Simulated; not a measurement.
# Single-point calculation of Hf₂₄SiN₂₄ (charge +1) (part 1 of 2)

The run: single-point calculation of Hf₂₄SiN₂₄ (defect cell, 49 atoms in the cell, total charge +1). Method and program: DFT PBE, scalar-relativistic, plane waves, PAW, spin-polarised.

The structure derives from a Materials Project entry.

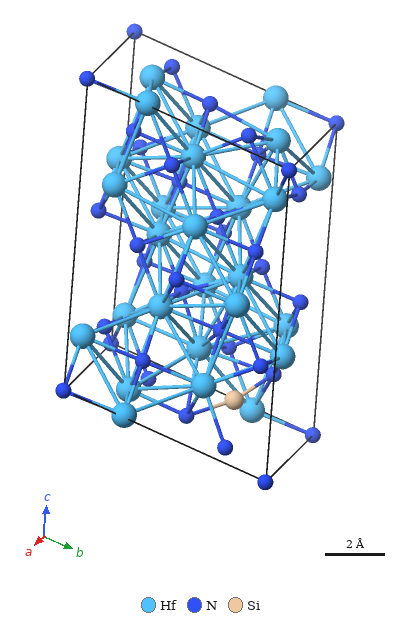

*The input geometry (ball-and-stick view of the cell of the calculation, seen slightly off an axis). An atom can appear more than once, as a periodic image.*

Input file:
```yaml
crystal:
  lattice:
    - [-4.700862, 2.714044, 5.416768]
    - [4.700862, -2.714044, 5.416768]
    - [4.700862, 8.142132, -5.416767]
  atoms:
    - { symbol: Hf, position: [0.5414973612, 0.2124404369, -0.00381833] }
    - { symbol: Hf, position: [0.0422374341, 0.7060963283, -0.0009846386], spin: 0.5 }
    - { symbol: Hf, position: [0.8764260495, 0.0426422232, 0.1673442422] }
    - { symbol: Hf, position: [0.3409063562, 0.4920281546, 0.1801156953], spin: 0.5 }
    - { symbol: Hf, position: [0.1911233587, 0.869355077, 0.3393294266] }
    - { symbol: Hf, position: [0.7032122303, 0.3685100508, 0.3320286975] }
    - { symbol: Hf, position: [0.5386199579, 0.7064463321, 0.5014850821] }
    - { symbol: Hf, position: [0.0350617299, 0.206670501, 0.4996263895] }
    - { symbol: Hf, position: [0.8735106627, 0.5404986842, 0.6641457734] }
    - { symbol: Hf, position: [0.3698393945, 0.0467521164, 0.6606868] }
    - { symbol: Hf, position: [0.2066861951, 0.3784784502, 0.8328959437], spin: 0.5 }
    - { symbol: Hf, position: [0.7154807923, 0.880254933, 0.8276545541] }
    - { symbol: Hf, position: [0.9536207082, 0.2864701598, -0.0023500334] }
    - { symbol: Hf, position: [0.5078456472, 0.8296089675, -0.0302673014] }
    - { symbol: Hf, position: [0.2900715384, 0.1161274307, 0.1667828361] }
    - { symbol: Hf, position: [0.7825783561, 0.6208213828, 0.1644743333] }
    - { symbol: Hf, position: [0.6209890624, 0.9536545843, 0.3311570607] }
    - { symbol: Hf, position: [0.1144643997, 0.4502281714, 0.3351543643] }
    - { symbol: Hf, position: [0.9504366383, 0.7870291713, 0.4971244263] }
    - { symbol: Hf, position: [0.4563819367, 0.285197256, 0.5020372699] }
    - { symbol: Hf, position: [0.288041746, 0.6218025436, 0.6608754428] }
    - { symbol: Hf, position: [0.7918345564, 0.1238167514, 0.6639154311] }
    - { symbol: Hf, position: [0.6315590108, 0.4563001946, 0.8275851795] }
    - { symbol: Hf, position: [0.1230421208, 0.9582224686, 0.8295246981] }
    - { symbol: "N", position: [0.0025912856, -0.0026142539, -0.0015900332] }
    - { symbol: "N", position: [0.5055807643, 0.4906288547, -0.0125658735] }
    - { symbol: "N", position: [0.3175031892, 0.8541901148, 0.1989775165] }
    - { symbol: "N", position: [0.8263060479, 0.3295707467, 0.1646313816] }
    - { symbol: "N", position: [0.6524815937, 0.6546267582, 0.331535117] }
    - { symbol: "N", position: [0.1600177776, 0.1618464765, 0.3341127091] }
    - { symbol: "N", position: [-0.006194112, 0.4963031671, 0.4991307035] }
    - { symbol: "N", position: [0.4978771402, -0.0059499012, 0.4983366135] }
    - { symbol: "N", position: [0.3301265798, 0.3358895502, 0.6661170633] }
    - { symbol: "N", position: [0.8324219156, 0.8314928116, 0.6626609437] }
    - { symbol: "N", position: [0.6671286518, 0.1690240755, 0.8298967811] }
    - { symbol: "N", position: [0.1695301941, 0.6696497162, 0.8261889754] }
    - { symbol: "N", position: [0.2473687188, 0.2408115082, -0.0063786769] }
    - { symbol: "N", position: [0.7692236613, 0.7432910597, -0.0005099733] }
    - { symbol: "N", position: [0.5785090246, 0.0822554973, 0.1644223521] }
    - { symbol: "N", position: [0.0694281948, 0.5772156564, 0.1670006436] }
    - { symbol: "N", position: [0.9037602991, 0.9120247333, 0.3305886768] }
    - { symbol: "N", position: [0.4202262262, 0.4062486026, 0.3497948393] }
    - { symbol: "N", position: [0.2451062289, 0.7443374185, 0.4996865322] }
    - { symbol: "N", position: [0.7469990025, 0.2457298737, 0.4990816297] }
    - { symbol: "N", position: [0.5839075345, 0.5838975702, 0.6647113018] }
    - { symbol: "N", position: [0.0792439482, 0.0826927726, 0.6641340157] }
    - { symbol: "N", position: [0.9208217183, 0.4176880709, 0.8325182815] }
    - { symbol: "N", position: [0.4015461908, 0.9273425095, 0.8099419548] }
    - { symbol: Si, position: [0.3951027332, 0.6901590414, 0.0796551014], spin: 0.5 }
magnetization:
  spin_polarized: true
total_charge: 1
basis:
  ecutwfc: 420
  fft_grid_basis: typed
kpoints:
  mp_grid: { grid: [2, 2, 2] }
hamiltonian:
  xc: pbe
  pseudopotentials: { kind: paw }
scf:
  occupations: { method: gaussian, width: 0.05 }
output:
  forces: true
  stress: false
  eigenvalues: true
  bader: true
  write_density: true
  volumetric_format: npy
  populations: true
```

Run on 8 threads of Arm Neoverse N1, 98 GiB of memory available, shared host.

Launched with:
```bash
dft run input.yaml --threads 8 --pin off --max-ram 16384MiB --backend cpu --events-out ev --progress --plain --runs-dir out
```

What the program printed:
```
Engine: dft, aarch64-unknown-linux-gnu
Pseudopotentials: kind: paw
Pseudopotential: Hf, paw, valence charge 26, recommended cutoff 420 eV (normal), Hf.paw
Pseudopotential: N, paw, valence charge 5, recommended cutoff 420 eV (normal), N.paw
Pseudopotential: Si, paw, valence charge 4, recommended cutoff 420 eV (normal), Si.paw
Functional definition: PBE
  parameter kappa = 0.804
  parameter beta = 0.06672455060314922
  exchange = pbe_x(kappa = kappa, mu = beta*pi^2/3)
  correlation = pbe_c(beta = beta)
Crystal: 49 atoms, lattice volume = 552.872 Å³
Basis set: ecut = 420 eV, 10751 PW (Γ), exchange–correlation on 108×108×150 points (8 copies of the dense FFT grid, shifted against one another)
Bands: 450, of which v1, the nominal top of the filled ones, is band 374 counted from 1 (373 counted from 0)
Symmetry: 1 space group operations
Space group: P1 (ITA 1), of the structure as read, at distance tolerance 8.2e-5 Å
Magnetic group: BNS 1.1 (UNI 1), of the structure as read, at distance tolerance 8.2e-5 Å
k-points: 8
Non-local potential: Hf, projectors of the file, l = 0: 3, l = 1: 2, l = 2: 2, l = 3: 3
Non-local potential: N, projectors of the file, l = 0: 2, l = 1: 2, l = 2: 1
Non-local potential: Si, projectors of the file, l = 0: 2, l = 1: 2, l = 2: 2
PAW form: soft (Blöchl's): semilocal exchange-correlation on the pseudo side does not see the compensation charge
PAW one-centre angular grid: Hf, 590 points (default); XC on 64 Gauss nodes
PAW one-centre angular grid: N, 110 points (default); XC on 64 Gauss nodes
PAW one-centre angular grid: Si, 110 points (default); XC on 64 Gauss nodes
Initial density: superposition of atomic densities (chi_scale 0.1, normalization cell, long waves kept (reshape's long-wave potential 0.07 eV rms))
Starting moments: Σ|m| = 2 μB on 4 of 49 sites
Initial wavefunctions: pseudopotential atomic-orbital guess
Functional: x = pbe(κ = 0.804, μ = 0.2195149727645171), c = pbe(β = 0.06672455060314922)
iter 1 solved again at ethr=2.62e-3 eV; its pass at ethr=3.10e-3 eV (dr2=1.96e1 eV) is discarded
SCF iter   1: F=—  HF=-387255.792190 eV  |F-HF|=—  |Δ(HF+E_count)|=         —  Δρ=2.77e-2 (↑2.77e-2 ↓2.74e-2)  dr2=1.95e1  dr2_m=9.23e-2  M=0.233 μB ∫|m|=0.372 μB  β_m=0.30  ethr=2.62e-3  ⟨swp⟩=2.0  Hψ=29969  notcnv=0
Mixer restart at iter 1: flushing history
preconditioner: auto → Kerker (q_TF=auto, 2.869 Å⁻¹)  [metal: Δε(μ)=0.011 eV  Ē_g=18.231 eV  σ=0.050 eV  W_gap=0.12  n_scr=204 (ndim 8)  ℏωp=41.8 eV  f_vac=0.000  D(μ)=16.08/eV (n_scr^D=102)]
spin=Collinear: Kerker preconditioning applied to the charge; magnetization (m = ρ↑ − ρ↓) channel mixes plain (no charge-response kernel on spin).
SCF iter   2: F=—  HF=-387255.441860 eV  |F-HF|=—  |Δ(HF+E_count)|=   3.50e-1  Δρ=2.05e-2 (↑2.05e-2 ↓2.03e-2)  dr2=1.04e1  dr2_m=4.79e-2  M=0.192 μB ∫|m|=0.310 μB  β_m=0.64  ethr=2.62e-3  ⟨swp⟩=2.0  Hψ=7703  notcnv=0
SCF iter   3: F=—  HF=-387256.227481 eV  |F-HF|=—  |Δ(HF+E_count)|=   7.86e-1  Δρ=5.03e-3 (↑4.92e-3 ↓5.03e-3)  dr2=1.03e0  dr2_m=6.09e-4  M=0.061 μB ∫|m|=0.111 μB  β_m=0.64  ethr=1.39e-3  ⟨swp⟩=3.6  Hψ=14151  notcnv=0  defer=3
SCF iter   4: F=—  HF=-387256.155973 eV  |F-HF|=—  |Δ(HF+E_count)|=   7.15e-2  Δρ=2.37e-3 (↑2.37e-3 ↓2.37e-3)  dr2=2.64e-1  dr2_m=1.31e-4  M=0.027 μB ∫|m|=0.054 μB  β_m=0.65  ethr=1.38e-4  ⟨swp⟩=2.9  Hψ=13905  notcnv=0  defer=1079
SCF iter   5: F=—  HF=-387256.102612 eV  |F-HF|=—  |Δ(HF+E_count)|=   5.34e-2  Δρ=1.07e-3 (↑1.07e-3 ↓1.04e-3)  dr2=5.63e-2  dr2_m=4.03e-5  M=0.014 μB ∫|m|=0.031 μB  β_m=0.68  ethr=3.54e-5  ⟨swp⟩=3.0  Hψ=13026  notcnv=0  defer=1079
SCF iter   6: F=—  HF=-387256.101281 eV  |F-HF|=—  |Δ(HF+E_count)|=   1.33e-3  Δρ=4.41e-4 (↑4.41e-4 ↓4.30e-4)  dr2=9.75e-3  dr2_m=2.22e-6  M=0.008 μB ∫|m|=0.017 μB  β_m=0.84  ethr=7.53e-6  ⟨swp⟩=2.0  Hψ=12822  notcnv=0  defer=1079
SCF iter   7: F=—  HF=-387256.104208 eV  |F-HF|=—  |Δ(HF+E_count)|=   2.93e-3  Δρ=2.26e-4 (↑2.26e-4 ↓2.23e-4)  dr2=2.45e-3  dr2_m=4.48e-7  M=0.004 μB ∫|m|=0.011 μB  β_m=0.75  ethr=1.31e-6  ⟨swp⟩=2.0  Hψ=12812  notcnv=0  defer=1079
SCF iter   8: F=—  HF=-387256.103418 eV  |F-HF|=—  |Δ(HF+E_count)|=   7.90e-4  Δρ=1.27e-4 (↑1.24e-4 ↓1.27e-4)  dr2=6.89e-4  dr2_m=5.14e-7  M=0.003 μB ∫|m|=0.008 μB  β_m=0.69  ethr=3.28e-7  ⟨swp⟩=2.0  Hψ=13132  notcnv=0  defer=1079
SCF iter   9: F=—  HF=-387256.103292 eV  |F-HF|=—  |Δ(HF+E_count)|=   1.26e-4  Δρ=5.96e-5 (↑5.88e-5 ↓5.96e-5)  dr2=1.58e-4  dr2_m=1.03e-7  M=0.002 μB ∫|m|=0.005 μB  β_m=0.81  ethr=9.22e-8  ⟨swp⟩=2.0  Hψ=12972  notcnv=0  defer=1079
SCF iter  10: F=—  HF=-387256.103288 eV  |F-HF|=—  |Δ(HF+E_count)|=   4.17e-6  Δρ=2.62e-5 (↑2.56e-5 ↓2.62e-5)  dr2=3.02e-5  dr2_m=3.13e-8  M=0.001 μB ∫|m|=0.003 μB  β_m=0.85  ethr=2.11e-8  ⟨swp⟩=2.0  Hψ=12826  notcnv=0  defer=1079
SCF iter  11: F=—  HF=-387256.103278 eV  |F-HF|=—  |Δ(HF+E_count)|=   1.04e-5  Δρ=1.07e-5 (↑1.07e-5 ↓1.05e-5)  dr2=5.72e-6  dr2_m=1.13e-8  M=0.000 μB ∫|m|=0.002 μB  β_m=0.89  ethr=4.04e-9  ⟨swp⟩=2.0  Hψ=12329  notcnv=0  defer=1079
SCF iter  12: F=—  HF=-387256.103278 eV  |F-HF|=—  |Δ(HF+E_count)|=   1.30e-7  Δρ=6.64e-6 (↑6.60e-6 ↓6.64e-6)  dr2=1.31e-6  dr2_m=3.70e-9  M=0.000 μB ∫|m|=0.001 μB  β_m=0.75  ethr=7.66e-10  ⟨swp⟩=2.0  Hψ=12968  notcnv=0  defer=1079
SCF iter  13: F=—  HF=-387256.103277 eV  |F-HF|=—  |Δ(HF+E_count)|=   4.81e-7  Δρ=2.95e-6 (↑2.87e-6 ↓2.95e-6)  dr2=2.81e-7  dr2_m=2.28e-9  M=0.000 μB ∫|m|=0.001 μB  β_m=0.70  ethr=1.76e-10  ⟨swp⟩=2.1  Hψ=13150  notcnv=0  defer=1079
SCF iter  14: F=—  HF=-387256.103277 eV  |F-HF|=—  |Δ(HF+E_count)|=   4.66e-8  Δρ=1.54e-6 (↑1.52e-6 ↓1.54e-6)  dr2=8.40e-8  dr2_m=1.14e-9  M=0.000 μB ∫|m|=0.001 μB  β_m=0.68  ethr=3.77e-11  ⟨swp⟩=3.0  Hψ=13120  notcnv=0  defer=1079
SCF iter  15: F=-387256.103277 eV  HF=-387256.103277 eV  |F-HF|=3.91e-8  |Δ(HF+E_count)|=  4.66e-10  Δρ=1.12e-6 (↑1.09e-6 ↓1.12e-6)  dr2=4.47e-8  dr2_m=7.21e-10  M=0.000 μB ∫|m|=0.001 μB  ethr=1.13e-11  ⟨swp⟩=8.7  Hψ=37111  notcnv=0
SCF 1 converged in 15 iterations: F = -387256.103277 eV  dr2 = 4.47e-8
  greatest PAW one-centre occupation: 0.998 electrons in one spin orbital (limit 2), on the Hf atom at site 23 (counted from 0), in its partial waves of l = 0
```

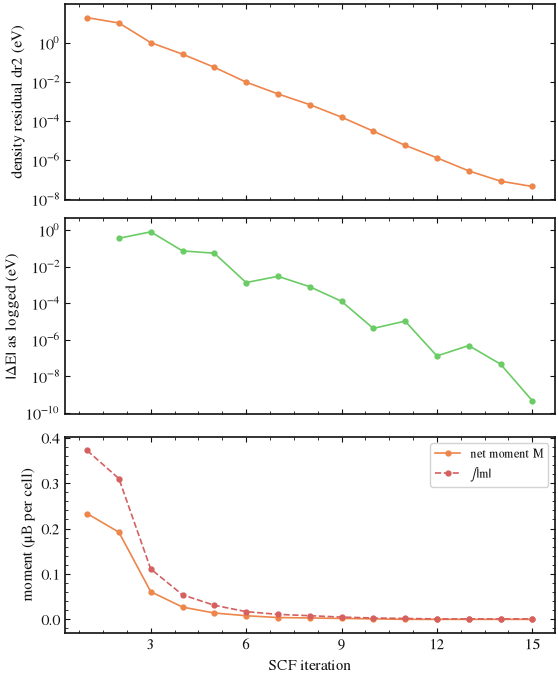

*Convergence of the self-consistent field: density residual dr2, size of the energy change and magnetic moment against the SCF iteration.*

The residual falls at every step. The net moment goes from 0.2 to 0.0 μB per cell, and ∫|m| falls to zero.

```
WARN: the starting moments were not kept: the SCF closed with an absolute magnetisation of 5.8e-4 μB, where they sum to 2 μB in size (4 sites). That is at most 0.1 of that sum. Measured as dr2_m measures the in/out step, that magnetisation stands 3.4e-9 eV from none, at or under the dr2_threshold of 1.0e-7 eV: it is no larger than a step whose dr2_m would equal this threshold. The system may hold no moment; this SCF shows only that its start led to no more than that. To try another start: raise the starting moments (crystal.atoms[].spin, magnetization.per_species, magnetization.initial_magnetization, or on a non-collinear deck that types none of these the spinor_matrix: blocks that start its atoms; where the total moment is fixed, keep their sum and leave initial_magnetization as it is; typed ones take the place of any that the run laid by itself, positive ones on a crystal's lanthanoids without a Hubbard term where scf.initial_density.shell_occupations: [] is typed) or, if the notice of its spin-set hold's release reads "site moments contracting" or "site moments show no strong build", lengthen the hold (scf.mixing.spin_hold: { on: { confirm: 4 } }). Each may lead to a state that holds a moment. A second SCF, from the converged charge density, with the starting moments and any scf.initial_density.shell_occupations laid on it anew, would have followed, and was not run: the deck does not ask for one (magnetization.retry_lost_moments is false, the default). To let it run, set magnetization.retry_lost_moments: true and run the deck again, where that key's refused combinations let it; where memory then withholds it, that run's warning says so.
SCF converged after 15 iterations
Magnetization: 0.0001 μB (373.5001 up, 373.4999 down)
Absolute magnetization: 0.0006 μB (∫|ρ↑−ρ↓|, with the PAW one-centre terms)
Spin contamination: 0.0000 ħ² per cell (⟨S²⟩ above its minimum at these occupations)
Per-site moments (μB) at R_I (Å): [(5.6057886253959e-6, 0.9002121065469258), (3.868380917254387e-6, 0.8724741820300834), (8.599925896418287e-6, 0.9120952999178047), (3.4287406462562628e-6, 0.8512252940887421), (8.600756500350662e-6, 0.8442069489110354), (1.0830233151552111e-5, 0.9201371069330688), (9.155866201504519e-6, 0.911422660935885), (1.617275986921845e-5, 0.9190739342879338), (7.390272629166139e-6, 0.9140333535205177), (8.21569392663895e-6, 0.8543297890193906), (6.0438590828679245e-6, 0.9124746131733824), (4.3331653255589195e-6, 0.9047381565870788), (-6.921226324831777e-6, 0.9192556685576314), (-2.620974341040358e-6, 0.8407832124509056), (-4.469503866280046e-6, 0.88910786603694), (-4.015755058429336e-6, 0.914807619458695), (-6.4735076201698115e-6, 0.9051483015594838), (-4.491776041455729e-6, 0.9099026514761335), (-7.775269009362528e-6, 0.9109832738730647), (-4.951377843961135e-6, 0.8679094708832752), (-4.758321868022682e-6, 0.9041680251470848), (-9.25403358124315e-6, 0.9166397419801092), (-5.474128501051495e-6, 0.9104613768857689), (-5.602224423747492e-6, 0.9082677077524937), (-4.82863196419553e-7, 0.9228118049015365), (2.20831392712178e-7, 0.7808898586360262), (-1.725390810514073e-7, 0.7157240978338456), (8.096976156518415e-7, 0.9164732741815651), (-8.870450901931918e-7, 0.916919571411949), (4.827782114868689e-7, 0.9120952999178047), (-4.537991115479436e-7, 0.9099026514761335), (-9.88756236286229e-7, 0.9177490045990441), (2.888761513175738e-7, 0.9164297219350545), (8.149803660934517e-7, 0.9047381565870788), (3.751281243904615e-7, 0.9191217420531382), (1.5880751884464455e-6, 0.9098365596979618), (7.020643991704747e-7, 0.8790944040590584), (5.566705541972584e-9, 0.8513649121041125), (-5.305475306521732e-7, 0.9048355177718576), (7.605094845375807e-7, 0.8888671856302133), (-6.416476676349064e-7, 0.9051483015594838), (-9.163530595070147e-7, 0.8512252940887421), (8.240406736894125e-7, 0.9026142691885963), (8.636966338955125e-8, 0.9166397419801092), (-1.438915996608014e-7, 0.911422660935885), (8.841234843995408e-7, 0.9183828016147788), (6.737033551652643e-7, 0.9124746131733824), (3.185216886436574e-7, 0.8407832124509056), (1.9164086668254305e-7, 0.7157240978338456)]
Free energy (F): -387256.103277 eV
Harris-Foulkes:  -387256.103277 eV  (|F-HF|=3.91e-8)
Internal energy: -387256.083081 eV  (E = F + TS)
E sigma→0 (E₀):  -387256.093179 eV
Entropy (-TS):   -0.020197 eV (-0.412 meV/atom)
Fermi energy:    23.539781 eV
--- Per-component energies (eV) ---
  E_band       = 4652.673372
  E_kinetic    = 13459.372665
  E_local      = -113933.374985  (includes V_loc(G=0)·N_el)
  E_nonlocal   = -28723.969171
  E_hartree    = 54260.063882
  E_xc         = -8748.560502
  E_vxc        = -8340.985249  (∫ρ·V_xc dr)
  E_paw        = -169841.789694  (= ΣΔE_a)
  E_vpaw       = 33671.475683  (= ΣTr[D̂ρ^β])
  E_aug_tail   = 0.002307  (compensation charges beyond the density's cutoff)
  E_ewald      = -133727.827582
  E_smearing   = -0.020197  (= −TS)
  E_closure    = -0.000000  (closes the sum)
  E_deformation_potential = 31.677795  (in the stress; not in F)
  Σ components = -387256.103277   (vs F -387256.103277, Δ=0.00e0)
--- Forces (eV/Å), atoms counted from 1 ---
  atom   1  Hf    -0.05848447    -0.02868355     0.09327861
  atom   2  Hf    -0.11771362    -0.06019453    -0.00253600
  atom   3  Hf    -0.03926563     0.06630651    -0.00550260
  atom   4  Hf    -0.00003438     0.01878569    -0.14241894
  atom   5  Hf     0.07450756     0.03277706     0.03408944
  atom   6  Hf    -0.01841581     0.01955647    -0.00623712
  atom   7  Hf    -0.05729750    -0.07413226     0.03914192
  atom   8  Hf    -0.00637908    -0.00001049    -0.03990518
  atom   9  Hf     0.00137817     0.05307118     0.09320035
  atom  10  Hf    -0.03646208     0.05026997     0.04022476
  atom  11  Hf     0.09097515     0.04792080     0.05766241
  atom  12  Hf    -0.12514870    -0.01614673     0.02879780
  atom  13  Hf    -0.02534067     0.03608810    -0.07881817
  atom  14  Hf    -0.08313751     0.12986707    -0.22539629
  atom  15  Hf    -0.06094130     0.02346769    -0.06097044
  atom  16  Hf     0.03522290    -0.01097347     0.01851570
  atom  17  Hf    -0.01595506     0.00357980    -0.03181135
  atom  18  Hf     0.05186929    -0.01702066    -0.10452024
  atom  19  Hf     0.05238788    -0.00785338    -0.02244526
  atom  20  Hf    -0.00702326     0.01024694    -0.00448845
  atom  21  Hf    -0.00530559     0.00585919    -0.04294187
  atom  22  Hf     0.00809361    -0.07074882    -0.09457092
  atom  23  Hf    -0.00799499    -0.01304383    -0.09015463
  atom  24  Hf    -0.14866516     0.02789858    -0.03930361
  atom  25  N      0.05098725    -0.00362952    -0.00652864
  atom  26  N     -0.08321974    -0.06591855    -0.01241841
  atom  27  N      0.27483501     0.03788635    -0.04165846
  atom  28  N      0.04416849     0.01778997     0.04189544
  atom  29  N     -0.02858124    -0.05947847    -0.03092135
  atom  30  N     -0.00340355     0.00212418    -0.00671734
  atom  31  N      0.01359802    -0.03630344     0.01572987
  atom  32  N      0.09353733     0.00884039     0.00160511
  atom  33  N     -0.01921281     0.01421806    -0.01696670
  atom  34  N      0.00479857     0.00637667     0.01924586
  atom  35  N      0.04309735     0.00400868     0.02259199
  atom  36  N      0.01723658    -0.15337369     0.03652014
  atom  37  N      0.08979790     0.02364246     0.00500540
  atom  38  N      0.08763125    -0.03547621     0.02980675
  atom  39  N     -0.03970744    -0.02698149    -0.01997513
  atom  40  N     -0.05784512     0.02540540     0.05385734
  atom  41  N      0.00033996     0.00648538     0.02247697
  atom  42  N      0.03697903     0.04961202     0.02455834
  atom  43  N     -0.01859349    -0.03314261    -0.03467752
  atom  44  N     -0.00044337     0.03132794     0.04583537
  atom  45  N      0.07553553     0.01734911    -0.04074214
  atom  46  N      0.05667724    -0.01680077    -0.00517869
  atom  47  N      0.00301622    -0.01977348     0.00898244
  atom  48  N      0.07185258    -0.01705963     0.00490709
```

The run behind this (49 atoms in its input) took 5.7 min of wall time on 8 threads of Arm Neoverse N1. The machine was shared with other jobs. The program was a development build.
